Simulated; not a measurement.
**C2H4AlN: single-point calculation**

C2H4AlN, computed with RKS PBE0-D4/def2-TZVPP.

The geometry comes from this level: PBE0-D4/def2-TZVP.

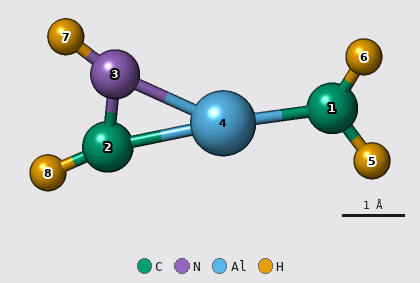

*The input geometry (ball-and-stick view, seen at an oblique angle; atoms are numbered from 1 in the order of the input). Sticks mark near contacts.*

**Input file**
```yaml
crystal:
  periodic: [false, false, false]
  atoms:
    - {symbol: C, position_ang: [-0.644805, 1.956441, -0.566576]}
    - {symbol: C, position_ang: [-0.105866, -1.573181, 0.328452]}
    - {symbol: N, position_ang: [1.029569, -0.998998, 0.549140]}
    - {symbol: Al, position_ang: [-0.168958, 0.249304, -0.297167]}
    - {symbol: H, position_ang: [-1.575425, 2.185231, -1.078265]}
    - {symbol: H, position_ang: [0.101279, 2.743890, -0.619999]}
    - {symbol: H, position_ang: [1.810380, -1.468892, 1.005304]}
    - {symbol: H, position_ang: [-0.302369, -2.609747, 0.612755]}
basis:
  gaussian: {orbitals: def2-TZVPP}
hamiltonian: {xc: pbe0, dispersion: d4}
output: {orbitals: {seedname: orbitals}}
```

Machine: 2 threads of Intel Xeon @ 2.50GHz, 11 GiB of memory available, shared host.

Launch command:
```bash
dft run in.yaml --threads 2 --pin off --events-out ev --progress --plain --max-ram 4352MiB
```

**Log**
```
Functional definition: PBE0
  name "PBE0"
  cite "Adamo & Barone, J. Chem. Phys. 110, 6158 (1999) doi:10.1063/1.478522"
  cite "Perdew, Burke & Ernzerhof, Phys. Rev. Lett. 77, 3865 (1996) doi:10.1103/PhysRevLett.77.3865"
  parent pbe
  parameter a = 0.25
  parameter kappa = 0.804
  parameter beta = 0.06672455060314922
  exchange = (1 - a)*pbe_x(kappa = kappa, mu = beta*pi^2/3) + a*exact_x
  correlation = pbe_c(beta = beta)
1051 factors; their error is unknown
mean field evaluation 1: about -10202.8085 eV, gradient 7.7e1 eV
mean field evaluation 2: about -10177.6103 eV, gradient 1.0e2 eV
mean field evaluation 4: about -10216.9884 eV, gradient 1.0e1 eV
mean field evaluation 8: about -10217.2162 eV, gradient 1.5e-1 eV
mean field evaluation 16: about -10217.2273 eV, gradient 3.3e-4 eV
mean field -10217.22730916 eV, -375.4761781261 hartree, gradient 2.9e-5 eV, S^2 0.000000; 0 other end points of the search recorded, 0 dependent functions left out
reference -10217.22733937 eV, -375.4761792363 hartree; 18, 18 occupied and 173, 173 virtual orbitals, 1051 factors
Total energy: -10217.33660935 eV, -375.4801948339 hartree
```

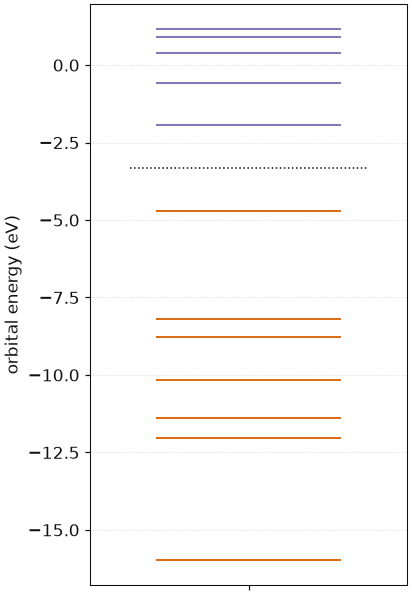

*Orbital energies near the frontier; the dotted line parts filled from empty levels, and levels within 0.02 eV of each other stand side by side.*

Highest filled −4.70 eV, lowest empty −1.94 eV, 2.76 eV apart.

**Summary**

| quantity | value |
| --- | --- |
| outcome | converged |
| total energy | −10217.3366 eV |
| mean-field energy | −10217.2273 eV |
| dispersion energy | −0.1093 eV |
| SCF solution under orbital rotations | stable |
| HOMO | −4.70 eV |
| LUMO | −1.94 eV |
| wall time | 4 s (CPU time 7.4 s) |
| peak memory | 0.34 GiB |
